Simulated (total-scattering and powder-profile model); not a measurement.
# A simulated diffractometer scan of MgIn₂O₄

MgIn₂O₄ in the cubic space group Fd3̄m, a = 9.060 Å (computed by DFT). The scan is simulated, not measured: kinematic lines for neutrons of 1.909 Å (nuclear scattering alone), an instrument's peak width, a microstrain of 0.05 %, a background and counting noise; each point is the mean of three steps.

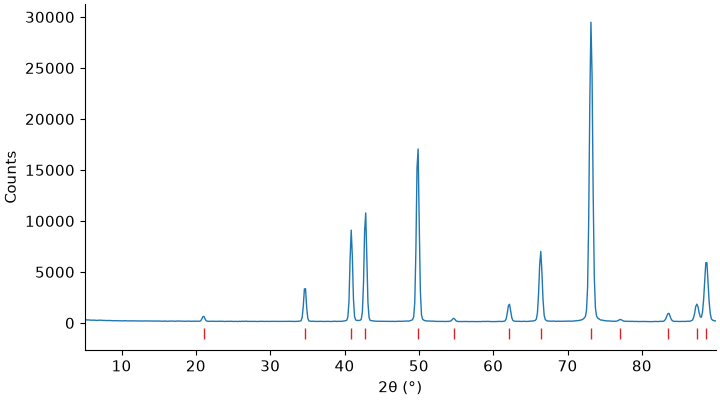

The ticks mark the lines that reach 0.4 % of the strongest; all ten that reach 3 % of the strongest form maxima of their own. The highest peak, at 73.17°, is (440) with d = 1.601 Å.
